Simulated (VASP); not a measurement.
# Sb₂Se₃: projected density of states

Antimonselite (Sb₂Se₃) (space group Pnma, No. 62), a = 11.287 Å, b = 3.935 Å and c = 11.083 Å. Calculated in VASP with the PBEsol functional (3 × 8 × 3 k-points). The curves are smoothed (Gaussian, σ = 0.1 eV). Projections count the spheres around the atoms, so they don't add up to the total; percentages are shares of the projected part. Zero is the top of the valence band.

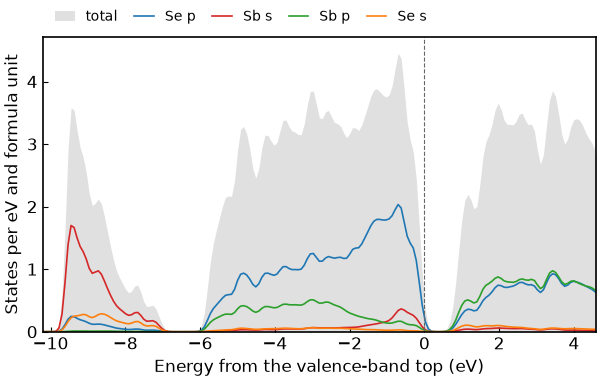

**What are the lowest empty states made of?** A mix of Sb p (47 %) and Se p (36 %), counted over 1.5 eV from the edge.

**Which shell makes up most of the top of the valence band?** Mostly Se p (77 %) with Sb s (13 %), counted over the uppermost 1 eV.

**Where in the plot is the highest peak of filled states, and what makes it?** Near −0.7 eV; mainly Se p (78 %) with Sb s (12 %).

PBEsol as a rule gives too small a gap. Spin–orbit coupling is left out; with Sb it would split and shift some states. The cell's volume is 9 % below the measured one.

Cost of the run (VASP, SCF and DOS, PBEsol+D3(BJ), Sb2Se3, 20 atoms, k-mesh 3×8×3, cutoff 400 eV): 2.1 min of wall time on 8 MPI ranks of AMD EPYC 7R43 (Zen 3), shared host.
